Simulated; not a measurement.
# Cu: vibrational heat capacity

Copper (Cu) in the cubic space group Fm3̄m, with a = 3.563 Å. The phonons behind the curve were computed with PBEsol by density-functional perturbation theory on 4 × 4 × 4 wavevectors (a plane-wave cutoff of 420 eV and 24 × 24 × 24 k-points), at the computed lattice constants.

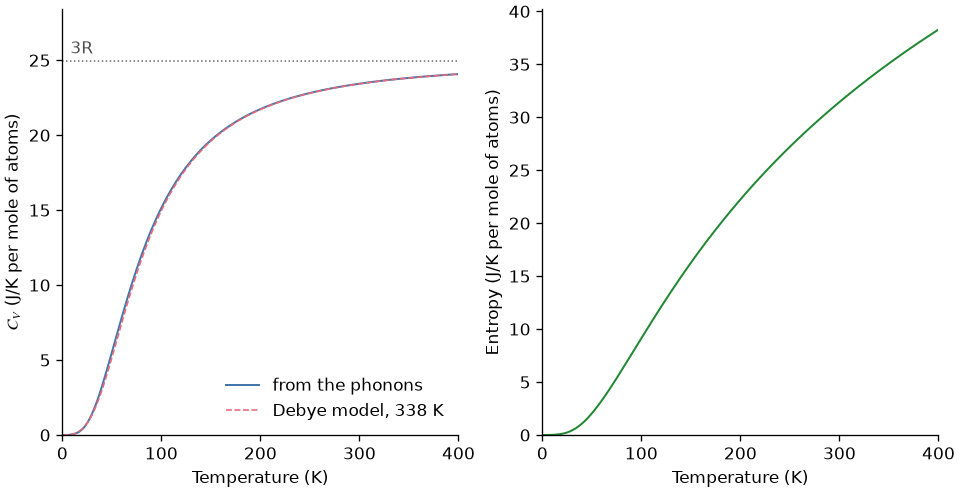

At 300 K the heat capacity is 23.4 J/K per mole of atoms, 94 % of the classical 3R = 24.9. It passes half of the classical value at 83 K. The highest phonon frequency is 262 cm⁻¹, which corresponds to 378 K: far below that temperature the stiffest modes are hardly excited. The dashed line is a Debye model with 338 K, taken from the second moment of the spectrum. It departs most near 58 K, where it is 0.4 J/K lower than the sum over the computed modes. The vibrational entropy at 300 K is 31.4 J/K per mole of atoms. All of this is harmonic, at constant volume.

The run (DFPT phonons, PBEsol, Cu, 1 atom, k-mesh 24×24×24, cutoff 420 eV, q-mesh 4×4×4) took 5 min on 4 threads of Arm Neoverse V2, shared host.
